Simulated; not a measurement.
Geometry relaxation, with input and output: H2O2

The run: geometry relaxation of H2O2. Method and program: RKS PBE0-D4/def2-TZVP.

Figures and captions count atoms from 1; the log counts them from 0 in places.

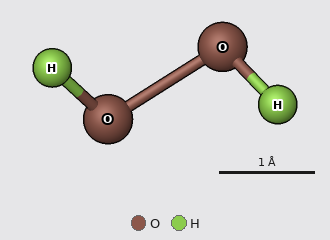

*The input geometry (ball-and-stick view, seen on its broad side).*

Bond lengths as drawn: H–O 0.96 to 0.97 Å and O–O 1.43 Å.

Input file:
```yaml
crystal:
  periodic: [false, false, false]
  atoms:
    - {symbol: O, position_ang: [-0.630391, 0.286075, 1.065076]}
    - {symbol: O, position_ang: [0.219772, -0.753017, 1.548296]}
    - {symbol: H, position_ang: [-0.016323, 0.773460, 0.486390]}
    - {symbol: H, position_ang: [0.269506, -0.531373, 2.485922]}
basis:
  gaussian: {orbitals: def2-TZVP}
hamiltonian: {xc: pbe0, dispersion: d4}
relax: {f_tol: 0.005, max_steps: 200}
```

Machine: 4 threads of Arm Neoverse V1, 23 GiB of memory available, shared host.

Launched with:
```bash
dft run in.yaml --threads 4 --pin off --events-out ev --progress --plain --max-ram 9574MiB
```

The program's output:
```
Functional definition: PBE0
  name "PBE0"
  cite "Adamo & Barone, J. Chem. Phys. 110, 6158 (1999) doi:10.1063/1.478522"
  cite "Perdew, Burke & Ernzerhof, Phys. Rev. Lett. 77, 3865 (1996) doi:10.1103/PhysRevLett.77.3865"
  parent pbe
  parameter a = 0.25
  parameter kappa = 0.804
  parameter beta = 0.06672455060314922
  exchange = (1 - a)*pbe_x(kappa = kappa, mu = beta*pi^2/3) + a*exact_x
  correlation = pbe_c(beta = beta)
390 factors; their error is unknown
mean field evaluation 1: about -4119.0721 eV, gradient 3.7e1 eV
mean field evaluation 2: about -4118.2328 eV, gradient 4.4e1 eV
mean field evaluation 4: about -4121.2881 eV, gradient 3.1e-1 eV
mean field evaluation 8: about -4121.2934 eV, gradient 7.0e-3 eV
mean field -4121.29336025 eV, -151.4547374762 hartree, gradient 1.7e-5 eV, S^2 0.000000; 0 other end points of the search recorded, 0 dependent functions left out
the calculation of the forces begins
reference -4121.29337586 eV, -151.4547380499 hartree; 9, 9 occupied and 65, 65 virtual orbitals, 390 factors
relax step   1: F+E_penalty+E_count = -4121.30808484 eV  Δ(F+E_penalty+E_count) = +0.000e0 eV  max|allowed force component| = 3.232e-1 eV/Å  Δτ_max = 0.0000 Å  (23 SCF iters, accepted)
these checks for a lower state are left out or cut short: starts, cluster_reference, orbital_swaps, neighbouring_geometries, increment
390 factors; their error is unknown
mean field evaluation 16: about -4121.2906 eV, gradient 7.2e-4 eV
mean field -4121.29551166 eV, -151.4548165390 hartree, gradient 1.7e-5 eV, S^2 0.000000; 0 other end points of the search recorded, 0 dependent functions left out
the calculation of the forces begins
reference -4121.29552721 eV, -151.4548171104 hartree; 9, 9 occupied and 65, 65 virtual orbitals, 390 factors
relax step   2: F+E_penalty+E_count = -4121.31023089 eV  Δ(F+E_penalty+E_count) = -2.146e-3 eV  max|allowed force component| = 9.170e-2 eV/Å  Δτ_max = 0.0048 Å  (29 SCF iters, accepted)
these checks for a lower state are left out or cut short: starts, cluster_reference, orbital_swaps, neighbouring_geometries, increment
390 factors; their error is unknown
mean field -4121.29561864 eV, -151.4548204707 hartree, gradient 1.7e-5 eV, S^2 0.000000; 0 other end points of the search recorded, 0 dependent functions left out
the calculation of the forces begins
reference -4121.29563418 eV, -151.4548210415 hartree; 9, 9 occupied and 65, 65 virtual orbitals, 390 factors
relax step   3: F+E_penalty+E_count = -4121.31033729 eV  Δ(F+E_penalty+E_count) = -1.064e-4 eV  max|allowed force component| = 4.443e-2 eV/Å  Δτ_max = 0.0027 Å  (29 SCF iters, accepted)
these checks for a lower state are left out or cut short: starts, cluster_reference, orbital_swaps, neighbouring_geometries, increment
390 factors; their error is unknown
mean field evaluation 32: about -4121.2957 eV, gradient 9.2e-5 eV
mean field -4121.29568009 eV, -151.4548227289 hartree, gradient 2.0e-5 eV, S^2 0.000000; 0 other end points of the search recorded, 0 dependent functions left out
the calculation of the forces begins
reference -4121.29569562 eV, -151.4548232996 hartree; 9, 9 occupied and 65, 65 virtual orbitals, 390 factors
relax step   4: F+E_penalty+E_count = -4121.31039792 eV  Δ(F+E_penalty+E_count) = -6.063e-5 eV  max|allowed force component| = 1.320e-3 eV/Å  Δτ_max = 0.0012 Å  (29 SCF iters, accepted)
```

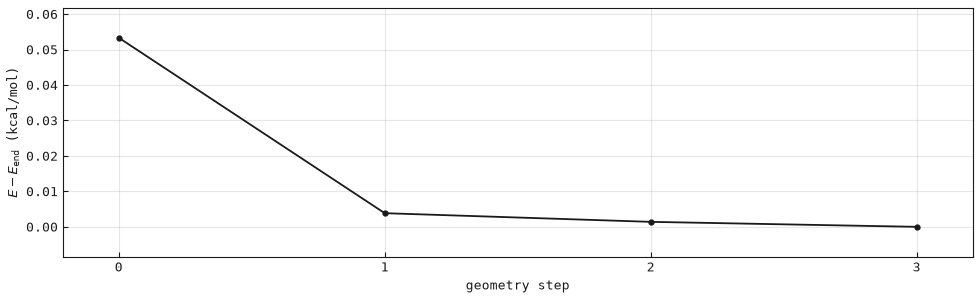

*Progress of the relaxation, step by step (the first geometry is step 0 here and step 1 in the log).*

Over 3 geometry steps the energy falls by 0.05 kcal/mol. The largest force component goes from 0.32 to 0.0013 eV/Å. The atom that moves furthest after the best rigid fit is H3 (0.007 Å). Largest moves by element: H 0.007 Å, O 0.004 Å. Among the contacts that change: O1–H3 0.974 → 0.965 Å. (Atoms are counted from 1 in the order of the input.)

```
390 factors; their error is unknown
mean field -4121.29568009 eV, -151.4548227289 hartree, gradient 2.0e-5 eV, S^2 0.000000; 1 other end points of the search recorded, 0 dependent functions left out
the calculation of the forces begins
reference -4121.29569562 eV, -151.4548232996 hartree; 9, 9 occupied and 65, 65 virtual orbitals, 390 factors
Total energy: -4121.31041345 eV, -151.4553641697 hartree
Atom 0 at    -0.627761     0.286458     1.062153 Å, force    -0.000799     0.000858     0.000352 eV/Å
Atom 1 at     0.218061    -0.753582     1.547189 Å, force     0.001098    -0.001320    -0.000605 eV/Å
Atom 2 at    -0.017876     0.770597     0.492402 Å, force     0.000289    -0.000618     0.000635 eV/Å
Atom 3 at     0.270140    -0.528328     2.483940 Å, force    -0.000587     0.001080    -0.000382 eV/Å
Dipole moment:     0.247198     0.264927     0.137054 e Å
```

Trajectory as extended XYZ (Å, eV, eV/Å), 4 frames, from step=1 to step=4:
```
4
Properties=species:S:1:pos:R:3:forces:R:3 step=1 energy=-4121.30808
O    -0.6304    0.2861    1.0651    0.3232   0.2076  -0.2638
O     0.2198   -0.7530    1.5483   -0.0202   0.0085  -0.0181
H    -0.0163    0.7735    0.4864   -0.2995  -0.2279   0.2793
H     0.2695   -0.5314    2.4859   -0.0036   0.0118   0.0027
4
Properties=species:S:1:pos:R:3:forces:R:3 step=2 energy=-4121.31023
O    -0.6284    0.2867    1.0631    0.0917   0.0462  -0.0660
O     0.2189   -0.7536    1.5475   -0.0129   0.0135  -0.0088
H    -0.0176    0.7713    0.4905   -0.0784  -0.0622   0.0751
H     0.2697   -0.5293    2.4846   -0.0004   0.0026  -0.0003
4
Properties=species:S:1:pos:R:3:forces:R:3 step=3 energy=-4121.31034
O    -0.6275    0.2860    1.0628   -0.0243   0.0418  -0.0268
O     0.2178   -0.7526    1.5466    0.0298  -0.0444   0.0303
H    -0.0176    0.7699    0.4928   -0.0081   0.0061  -0.0010
H     0.2699   -0.5282    2.4836    0.0027  -0.0035  -0.0025
4
Properties=species:S:1:pos:R:3:forces:R:3 step=4 energy=-4121.31040
O    -0.6278    0.2865    1.0622   -0.0008   0.0009   0.0004
O     0.2181   -0.7536    1.5472    0.0011  -0.0013  -0.0006
H    -0.0179    0.7706    0.4924    0.0003  -0.0006   0.0006
H     0.2701   -0.5283    2.4839   -0.0006   0.0011  -0.0004
```

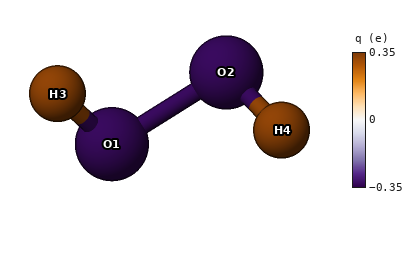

*Mulliken charges, as the colour of each atom (ball-and-stick view, seen on its broad side; atoms are numbered from 1 in the order of the input; Mulliken charges depend strongly on the basis).*

By element: O −0.33 and H +0.33 e.

Summary:

```json
{"quantity": "outcome", "value": "converged"}
{"quantity": "total energy", "value": "−4121.3104 eV"}
{"quantity": "mean-field energy", "value": "−4121.2957 eV"}
{"quantity": "dispersion energy", "value": "−0.0147 eV"}
{"quantity": "SCF solution under orbital rotations", "value": "stable"}
{"quantity": "largest force (length of the vector) at the end", "value": "0.002 eV/Å"}
{"quantity": "dipole moment", "value": "1.86 D"}
{"quantity": "wall time", "value": "1.4 s (CPU time 4.3 s)"}
{"quantity": "peak memory", "value": "0.44 GiB"}
```
